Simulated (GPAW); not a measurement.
Consider RbCl (Pm-3m).

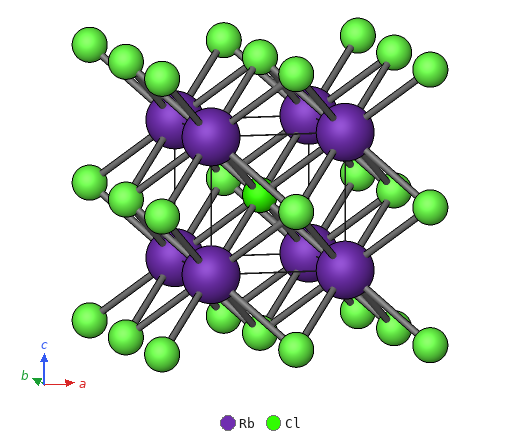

The structure (rubidium purple, chlorine green). Some periodic images of atoms are drawn too.

```xyz
2
Lattice="3.7400 0.0000 0.0000 0.0000 3.7400 0.0000 0.0000 0.0000 3.7400" Properties=species:S:1:pos:R:3 pbc="T T T"
Rb    0.0000    0.0000    0.0000
Cl    1.8700    1.8700    1.8700
```

Absorber: atom 2, with 8 Rb at 3.24 Å (cubic, site symmetry m-3m). Method: GPAW, LDA, full core hole (charged cell), 16-atom cell with 7.5 Å between holes, 3×3×3 k points, dipole transitions, Gaussian full width 0.9 eV up to 4 eV, rising linearly to 3.5 eV at 25 eV.

**Question.** What does the Cl K edge look like?

Main maxima up to 24 eV above the zero (height): 4.4 eV (2.48) and 18.7 eV (1.35). A K edge sees empty p states on the absorber. The total-energy difference plus the lowest empty eigenvalue puts the zero at 2827.29 eV. One term is added: -17.80 eV, since the hole is spin-paired here and a spin-polarised one costs that much less in the free atom (computed apart). The photon energy is then 2809.49 eV. The functional and the charged cell's background leave an error in such absolute values: in the free atom LDA prices this hole 9.7 eV below PBE (computed apart), and PBE is itself good to a few eV.

The Cl K spectrum (energy from the lowest empty level; intensity scaled to a mean of 1 over the first 20 eV):

```
E (eV)  intensity
  -2.0       0.00
  -0.5       0.00
   1.0       0.36
   2.5       1.74
   4.0       2.26
   5.5       1.17
   7.0       0.41
   8.5       0.31
  10.0       0.68
  11.5       0.71
  13.0       0.76
  14.5       0.95
  16.0       1.03
  17.5       1.18
  19.0       1.33
  20.5       0.99
  22.0       0.80
  23.5       0.83
  25.0       1.00
  26.5       1.09
  28.0       0.96
  29.5       0.86
```

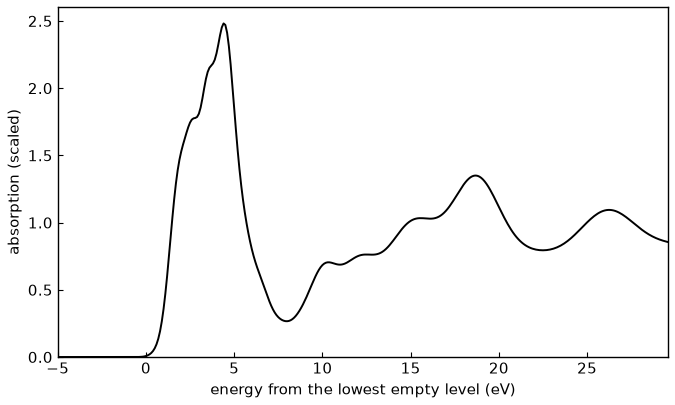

The Cl K edge.

The mesh is coarse (0.28 Å⁻¹ between points), so small maxima may be mesh ripples. Lifetime broadening is put in by hand, and intensities beyond about 20 eV depend on it and on the partial waves. The structure is a published determination, not relaxed.

Measured cost of the runs behind these results (GPAW, LDA, RbCl, cutoff 430 eV), all on 4 MPI ranks of Arm Neoverse V2, shared host:

| run | atoms | k-mesh | spectrum's k-mesh | empty bands | core hole | wall time |
| --- | --- | --- | --- | --- | --- | --- |
| SCF | 2 | 7×7×7 | – | – | – | 2.6 s |
| core-level spectrum | 16 | 3×3×3 | 3×3×3 | 251 | FCH | 3 min |

[Banner, clock and machine lines of the logs are left out without a mark of their own.]

[Logs are printed without paths, hosts, clocks, repeated set-up lines and the standing remarks that a program may print on its own settings, such as how far it seeks lower states.]

[Hosts, paths, dates, database ids (printed as entryN), source tags and the programs' standing remarks are cut or masked in the printed files.]

[Lists of maxima count a maximum above −3 eV only where it reaches 4 % of the highest in the window and stands out from its surroundings by 2 % of it (1.5 % where it reaches 55 %); shoulders and weaker maxima are passed over, and of the rest the first, up to two pre-edge ones and the few strongest are named.]
